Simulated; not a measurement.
## FeI2: which magnetic order is lowest

Does FeI2 prefer parallel or opposed moments?

Program: an electronic-structure code. Level of theory: PBEsol with U = 4.5 eV on Fe d; plane-wave spin-polarised DFT, collinear, default PAW files, self-consistent single point. Results are calculated unless marked as measured.

## (1) Starting point

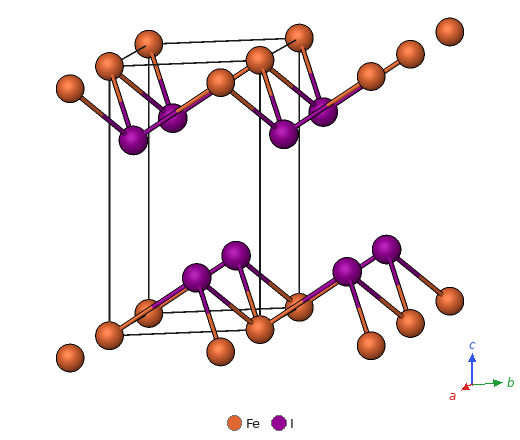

The starting structure, seen slightly off an axis (iron orange, iodine purple). 2×2×1 cells are drawn. Bonds to atoms that aren't drawn are left out. Some periodic images of atoms are drawn too.

## (2) Order 1, typed as ferro +

The first start has every moment pointing the same way.

input.yaml

```yaml
crystal:
  lattice:
    - [4.0375650635, 0.0, 0.0]
    - [-2.0187825317, 3.4966339144, 0.0]
    - [0.0, 0.0, 7.04060131]
  atoms:
    - { symbol: Fe, position: [0.0, 0.0, 0.0], spin: 4.0 }
    - { symbol: I, position: [0.33333333, 0.66666667, 0.2271585] }
    - { symbol: I, position: [0.66666667, 0.33333333, 0.7728415] }
magnetization:
  spin_polarized: true
kpoints:
  mp_grid: { grid: [10, 10, 6] }
hamiltonian:
  xc: pbesol
  hubbard:
    sites: [{ species: Fe, l: d, u_eff: 4.5 }]
    projectors: ortho-atomic
scf:
  occupations: { method: fermi_dirac, width: 0.05 }
checkpoint:
  write: ground.run
  compress: false
  write_wavefunctions: false
  write_every: 100000
```

Launch:

```
dft run input.yaml --threads 4 --pin off --max-ram 8192MiB --backend cpu --events-out ev --progress --plain --runs-dir out
```

Numbers of over 12 decimals in the logs are rounded to 6 here.

Output:

```text
Engine: dft, aarch64-unknown-linux-gnu
Pseudopotentials: kind: paw
Pseudopotential: Fe, paw, valence charge 16, recommended cutoff 420 eV (normal), Fe.paw
Pseudopotential: I, paw, valence charge 17, recommended cutoff 420 eV (normal), I.paw
Functional definition: PBEsol
  exchange = pbesol_x
  correlation = pbesol_c
Crystal: 3 atoms, lattice volume = 99.398 Å³
Basis set: ecut = 420 eV, 1955 PW (Γ)
Bands: 33, of which v1, the nominal top of the filled ones, is band 25 counted from 1 (24 counted from 0)
Symmetry: 12 space group operations
Space group: P-3m1 (ITA 164), of the structure as read, at distance tolerance 4.6e-5 Å
Magnetic group: BNS 164.85 (UNI 1315), of the structure as read, at distance tolerance 4.6e-5 Å
k-points: 72 of 600
Non-local potential: Fe, projectors of the file, l = 0: 3, l = 1: 2, l = 2: 3, l = 3: 1
Non-local potential: I, projectors of the file, l = 0: 2, l = 1: 2, l = 2: 2, l = 3: 2
PAW form: soft (Blöchl's): semilocal exchange-correlation on the pseudo side does not see the compensation charge
PAW frozen core: Fe, regenerated for the run's functional, and the local potential with it (the file was generated under x = pbe(κ = 0.804, μ = 0.219515), c = pbe(β = 0.066725))
PAW frozen core: I, regenerated for the run's functional, and the local potential with it (the file was generated under x = pbe(κ = 0.804, μ = 0.219515), c = pbe(β = 0.066725))
PAW one-centre angular grid: Fe, 590 points (default); XC on 64 Gauss nodes
PAW one-centre angular grid: I, 590 points (default); XC on 64 Gauss nodes
Initial density: superposition of atomic densities (chi_scale 0.1, normalization cell, long waves kept (reshape's long-wave potential 0.12 eV rms))
Starting moments: Σ|m| = 4 μB on 1 of 3 sites
Initial wavefunctions: pseudopotential atomic-orbital guess
Functional: x = pbesol(κ = 0.804, μ = 0.123457), c = pbesol(β = 0.046)
SCF iter   1: F=—  HF=-19314.122385 eV  |F-HF|=—  |Δ(HF+E_count)|=         —  Δρ=2.16e-1 (↑3.04e-2 ↓2.16e-1)  dr2=7.99e1  dr2_m=9.41e0  M=0.996 μB ∫|m|=1.349 μB  β_m=0.30  ethr=3.10e-3  ⟨swp⟩=7.9  Hψ=21918  notcnv=0  defer=3
preconditioner: auto → Kerker (q_TF=auto, 2.433 Å⁻¹)  [metal: Δε(μ)=0.010 eV  Ē_g=10.175 eV  σ=0.050 eV  W_gap=0.05  n_scr=22 (ndim 8)  ℏωp=17.5 eV  f_vac=0.145  D(μ)=3.86/eV (n_scr^D=34)]
spin=Collinear: Kerker preconditioning applied to the charge; magnetization (m = ρ↑ − ρ↓) channel mixes plain (no charge-response kernel on spin).
SCF iter   2: F=—  HF=-19312.784124 eV  |F-HF|=—  |Δ(HF+E_count)|=    1.34e0  Δρ=7.71e-2 (↑4.31e-2 ↓7.71e-2)  dr2=8.10e0  dr2_m=5.33e-1  M=4.000 μB ∫|m|=4.026 μB  β_m=1.00  ethr=3.10e-3  ⟨swp⟩=4.0  Hψ=12736  notcnv=0  defer=201
SCF iter   3: F=—  HF=-19311.231507 eV  |F-HF|=—  |Δ(HF+E_count)|=    1.55e0  Δρ=2.93e-2 (↑2.36e-2 ↓2.93e-2)  dr2=1.80e0  dr2_m=1.23e-2  M=4.000 μB ∫|m|=4.036 μB  β_m=1.00  ethr=3.10e-3  ⟨swp⟩=3.1  Hψ=10912  notcnv=0  defer=214
SCF iter   4: F=—  HF=-19311.209461 eV  |F-HF|=—  |Δ(HF+E_count)|=   2.20e-2  Δρ=1.60e-2 (↑8.60e-3 ↓1.60e-2)  dr2=7.51e-1  dr2_m=3.11e-2  M=3.999 μB ∫|m|=4.011 μB  β_m=0.30  ethr=3.10e-3  ⟨swp⟩=3.1  Hψ=10653  notcnv=0  defer=242
SCF iter   5: F=—  HF=-19311.285033 eV  |F-HF|=—  |Δ(HF+E_count)|=   7.56e-2  Δρ=5.32e-3 (↑5.20e-3 ↓5.32e-3)  dr2=5.07e-2  dr2_m=1.85e-2  M=4.000 μB ∫|m|=4.020 μB  β_m=1.00  ethr=1.50e-3  ⟨swp⟩=3.1  Hψ=8136  notcnv=0  defer=261
SCF iter   6: F=—  HF=-19311.403644 eV  |F-HF|=—  |Δ(HF+E_count)|=   1.19e-1  Δρ=3.20e-3 (↑2.28e-3 ↓3.20e-3)  dr2=4.29e-2  dr2_m=7.44e-4  M=4.000 μB ∫|m|=4.020 μB  β_m=1.00  ethr=1.01e-4  ⟨swp⟩=2.1  Hψ=7764  notcnv=0  defer=261
SCF iter   7: F=—  HF=-19311.485179 eV  |F-HF|=—  |Δ(HF+E_count)|=   8.15e-2  Δρ=2.05e-3 (↑2.05e-3 ↓1.90e-3)  dr2=8.73e-3  dr2_m=1.38e-3  M=4.000 μB ∫|m|=4.018 μB  β_m=0.30  ethr=8.58e-5  ⟨swp⟩=2.5  Hψ=7444  notcnv=0  defer=261
SCF iter   8: F=—  HF=-19311.541920 eV  |F-HF|=—  |Δ(HF+E_count)|=   5.67e-2  Δρ=4.32e-3 (↑2.06e-3 ↓4.32e-3)  dr2=4.02e-2  dr2_m=2.75e-3  M=4.000 μB ∫|m|=4.016 μB  β_m=0.30  ethr=1.75e-5  ⟨swp⟩=2.0  Hψ=10050  notcnv=0  defer=297
SCF iter   9: F=—  HF=-19311.571890 eV  |F-HF|=—  |Δ(HF+E_count)|=   3.00e-2  Δρ=1.83e-3 (↑1.60e-3 ↓1.83e-3)  dr2=4.62e-3  dr2_m=1.73e-3  M=4.000 μB ∫|m|=4.017 μB  β_m=1.00  ethr=1.75e-5  ⟨swp⟩=2.5  Hψ=8888  notcnv=0  defer=297
SCF iter  10: F=—  HF=-19311.592413 eV  |F-HF|=—  |Δ(HF+E_count)|=   2.05e-2  Δρ=1.01e-3 (↑4.88e-4 ↓1.01e-3)  dr2=4.42e-4  dr2_m=3.67e-4  M=4.000 μB ∫|m|=4.018 μB  β_m=1.00  ethr=9.24e-6  ⟨swp⟩=2.0  Hψ=8464  notcnv=0  defer=297
[...]
spin-set hold released at iteration 21 (site moments' squared step at or under half its running peak, from the soft ceiling on): the magnetisation degrees of freedom join the quasi-Newton model from the next iteration; the mixer history was flushed
[...]
SCF 1 converged in 32 iterations: F = -19311.650088 eV  dr2 = 2.75e-9
  greatest PAW one-centre occupation: 1.005 electrons in one spin orbital (limit 2), on the Fe atom at site 0 (counted from 0), in its partial waves of l = 1
Symmetry: 4 space group operations
k-points: 172 of 600
Initial density: read from a saved state, or passed on in memory by an earlier SCF of this step, an earlier step, the calling program or the single point that the run made first
Starting moments: Σ|m| = 4 μB on 1 of 3 sites; this step starts from the density that it was given
[...]
preconditioner: auto → Resta (q_TF=auto, 2.433 Å⁻¹)  ε∞=3.9  [insulator: Δε(μ)=2.169 eV  Ē_g=10.184 eV  σ=0.050 eV  W_gap=1.00  n_scr=22 (ndim 8)  ℏωp=17.5 eV  f_vac=0.158  D(μ)=0.00/eV (n_scr^D=0)  ε∞_Penn≈3.9]
spin=Collinear: Resta preconditioning applied to the charge; magnetization (m = ρ↑ − ρ↓) channel mixes plain (no charge-response kernel on spin).
[...]
SCF 2 converged in 9 iterations: F = -19312.384537 eV  dr2 = 5.50e-9
  greatest PAW one-centre occupation: 1.004 electrons in one spin orbital (limit 2), on the Fe atom at site 0 (counted from 0), in its partial waves of l = 1
[...]
preconditioner: auto → Resta (q_TF=auto, 2.433 Å⁻¹)  ε∞=3.9  [insulator: Δε(μ)=2.089 eV  Ē_g=10.191 eV  σ=0.050 eV  W_gap=1.00  n_scr=22 (ndim 8)  ℏωp=17.5 eV  f_vac=0.158  D(μ)=0.00/eV (n_scr^D=0)  ε∞_Penn≈3.9]
spin=Collinear: Resta preconditioning applied to the charge; magnetization (m = ρ↑ − ρ↓) channel mixes plain (no charge-response kernel on spin).
[...]
SCF iter   7: F=-19312.386793 eV  HF=-19312.386793 eV  |F-HF|=8.29e-9  |Δ(HF+E_count)|=  1.82e-11  Δρ=1.86e-6 (↑1.86e-6 ↓1.35e-6)  dr2=7.28e-9  dr2_m=1.61e-10  M=4.000 μB ∫|m|=4.007 μB  ethr=1.45e-11  ⟨swp⟩=1.6  Hψ=35631  notcnv=0
SCF 3 converged in 7 iterations: F = -19312.386793 eV  dr2 = 7.28e-9
iter 1 solved again at ethr=6.47e-7 eV; its pass at ethr=3.10e-3 eV (dr2=3.24e-4 eV) is discarded
SCF iter   1: F=—  HF=-19312.386792 eV  |F-HF|=—  |Δ(HF+E_count)|=         —  Δρ=2.00e-6 (↑2.00e-6 ↓1.34e-6)  dr2=8.36e-9  dr2_m=2.31e-10  M=4.000 μB ∫|m|=4.007 μB  β_m=0.30  ethr=6.47e-7  ⟨swp⟩=3.1  Hψ=81962  notcnv=0
eigensolver tolerance schedule: the retry pair's looser diagonalisation over-reported the residual by 38710.81 of it (diagonalisation noise at an unbounded share of the residual, at the tolerance the schedule requests for it); recorded, not acted on — ethr = c·dr2/N_el stays at c = 1.0e-1
preconditioner: auto → Resta (q_TF=auto, 2.433 Å⁻¹)  ε∞=3.9  [insulator: Δε(μ)=1.710 eV  Ē_g=10.223 eV  σ=0.050 eV  W_gap=1.00  n_scr=22 (ndim 8)  ℏωp=17.5 eV  f_vac=0.158  D(μ)=0.00/eV (n_scr^D=0)  ε∞_Penn≈3.9]
spin=Collinear: Resta preconditioning applied to the charge; magnetization (m = ρ↑ − ρ↓) channel mixes plain (no charge-response kernel on spin).
SCF iter   2: F=—  HF=-19312.386793 eV  |F-HF|=—  |Δ(HF+E_count)|=   1.26e-6  Δρ=5.81e-7 (↑5.81e-7 ↓5.67e-7)  dr2=1.74e-9  dr2_m=7.16e-11  M=4.000 μB ∫|m|=4.007 μB  β_m=0.37  ethr=1.67e-11  ⟨swp⟩=7.7  Hψ=47803  notcnv=0
SCF iter   3: F=-19312.386793 eV  HF=-19312.386793 eV  |F-HF|=1.60e-10  |Δ(HF+E_count)|=  3.97e-10  Δρ=2.88e-7 (↑1.91e-7 ↓2.88e-7)  dr2=2.63e-10  dr2_m=2.70e-11  M=4.000 μB ∫|m|=4.007 μB  ethr=3.49e-12  ⟨swp⟩=1.0  Hψ=28346  notcnv=0
SCF 4 converged in 3 iterations: F = -19312.386793 eV  dr2 = 2.63e-10
Symmetry: 2 space group operations
k-points: 304 of 600
Initial wavefunctions: those read from a saved state, or passed on in memory by an earlier step or the calling program
iter 1 solved again at ethr=1.00e-12 eV; its pass at ethr=2.00e-6 eV (dr2=2.64e-10 eV) is discarded
SCF iter   1: F=—  HF=-19312.386793 eV  |F-HF|=—  |Δ(HF+E_count)|=         —  Δρ=2.90e-7 (↑1.92e-7 ↓2.90e-7)  dr2=2.64e-10  dr2_m=2.71e-11  M=4.000 μB ∫|m|=4.007 μB  ethr=1.00e-12  ⟨swp⟩=1.0  Hψ=104495  notcnv=0
spin=Collinear: Resta preconditioning applied to the charge; magnetization (m = ρ↑ − ρ↓) channel mixes plain (no charge-response kernel on spin).
SCF iter   2: F=—  HF=-19312.386792 eV  |F-HF|=—  |Δ(HF+E_count)|=   8.69e-7  Δρ=2.64e-5 (↑2.00e-5 ↓2.64e-5)  dr2=1.34e-6  dr2_m=4.16e-8  M=4.000 μB ∫|m|=4.007 μB  ethr=2.00e-6  ⟨swp⟩=1.0  Hψ=68291  notcnv=0
SCF iter   3: F=—  HF=-19312.386793 eV  |F-HF|=—  |Δ(HF+E_count)|=   8.21e-7  Δρ=4.92e-6 (↑4.92e-6 ↓3.22e-6)  dr2=4.90e-8  dr2_m=4.31e-9  M=4.000 μB ∫|m|=4.007 μB  ethr=2.00e-10  ⟨swp⟩=2.5  Hψ=65402  notcnv=0
SCF iter   4: F=-19312.386793 eV  HF=-19312.386793 eV  |F-HF|=4.66e-10  |Δ(HF+E_count)|=   4.70e-8  Δρ=4.65e-7 (↑4.42e-7 ↓4.65e-7)  dr2=6.01e-10  dr2_m=2.12e-11  M=4.000 μB ∫|m|=4.007 μB  ethr=1.46e-10  ⟨swp⟩=1.0  Hψ=42827  notcnv=0
an SCF along what the orbitals of the run's state read of its open shells (or to have them read: on a GPU, or by another smearing), with 10 of the crystal's symmetry operations given up (304 k-points in place of 72), reached no lower state that the run goes on to. This is no proof of a minimum
SCF converged after 3 iterations
Magnetization: 4.0000 μB (27.0000 up, 23.0000 down)
Absolute magnetization: 4.0070 μB (∫|ρ↑−ρ↓|, with the PAW one-centre terms)
Spin contamination: 0.0097 ħ² per cell (⟨S²⟩ above its minimum at these occupations)
Per-site moments (μB) at R_I (Å): [(3.619320, 1.166131), (0.082958, 1.166131), (0.082958, 1.166131)]
Free energy (F): -19312.386793 eV
Harris-Foulkes:  -19312.386793 eV  (|F-HF|=1.60e-10)
Internal energy: -19312.386793 eV  (E = F + TS)
E sigma→0 (E₀):  -19312.386793 eV
Fermi energy:    7.229615 eV
--- Per-component energies (eV) ---
  E_band       = -1164.950178
  E_kinetic    = 717.432854
  E_local      = -8001.081435  (includes V_loc(G=0)·N_el)
  E_nonlocal   = 55.280703
  E_hartree    = 3808.948259
  E_xc         = -366.530397
  E_vxc        = -401.719284  (∫ρ·V_xc dr)
  E_hubbard    = 0.794732  (on-site DFT+U / exact-exchange correction)
  E_vhub       = -12.722446  (the Hubbard potential's part of the band-sum identity)
  E_paw        = -10814.014092  (= ΣΔE_a)
  E_vpaw       = -1140.038112  (= ΣTr[D̂ρ^β])
  E_aug_tail   = 0.000956  (compensation charges beyond the density's cutoff)
  E_ewald      = -4714.221859
  E_core_change = 1.003486  (= ΣΔE_core)
  E_smearing   = -0.000000  (= −TS)
  E_closure    = 0.000000  (closes the sum)
  Σ components = -19312.386793   (vs F -19312.386793, Δ=0.00e0)
--- Band table (eV; the first three rows and the last of 344) ---
  k-point 0 ↑: bands = [... 21 lower, 2.4329, 5.6963, 5.8194, 5.8621, 6.2497, 6.3077, 9.6170, 10.6227, ... 4 higher]
  k-point 1 ↑: bands = [... 21 lower, 2.5424, 5.4063, 5.8040, 5.8447, 6.2682, 6.3265, 9.8968, 10.6436, ... 4 higher]
  k-point 2 ↑: bands = [... 21 lower, 2.8271, 4.8184, 5.7763, 5.8162, 6.3021, 6.3611, 10.4159, 10.6865, ... 4 higher]
  k-point 171 ↓: bands = [... 21 lower, 4.8195, 5.0974, 8.1021, 8.7592, 8.8717, 9.8026, 10.1063, 11.2956, ... 4 higher]
Occupation matrices written to <dir>
```

Wall time 6.4 min (4 threads of Arm Neoverse V1, shared host); peak memory 4.4 GiB.

Reading the cycles: dr2 is the Hartree energy of the density residual (eV), the measure of convergence; HF is the Harris–Foulkes estimate of the energy, which meets the free energy F at convergence.

Site moment by atom:

| atom | site moment (μB) |
| --- | --- |
| Fe1 | 3.62 |
| I2 | 0.08 |
| I3 | 0.08 |

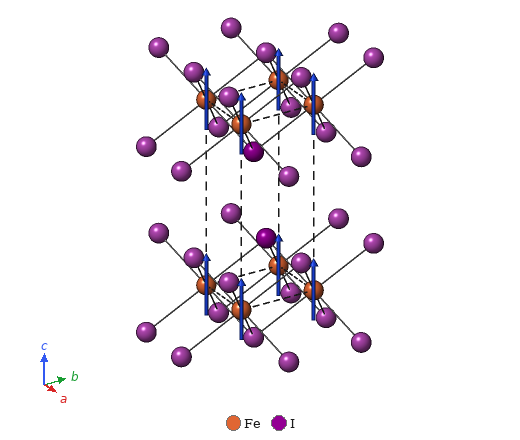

Site moment as arrows, the longest 3.62 μB. Up and down stand for the sign. Arrows give size and sign along the axis of quantisation, drawn up and down the page. Some periodic images of atoms are drawn too.

The run ends ferromagnetic, with moments up to 3.62 μB.

(Part 1 of 2 ends here.)

[Logs and program files are shortened in this print: banners, set-up blocks, solver, clock and traceback lines can be left out without a mark of their own.]

[Logs are printed without paths, hosts, clocks, repeated set-up lines and the standing remarks that a program may print on its own settings, such as how far it seeks lower states.]

[Hosts, paths, dates, database ids (printed as entryN), source tags and the programs' standing remarks are cut or masked in the printed files.]

[Where a cell is said to come from a database of computed structures, the database is the Materials Project.]
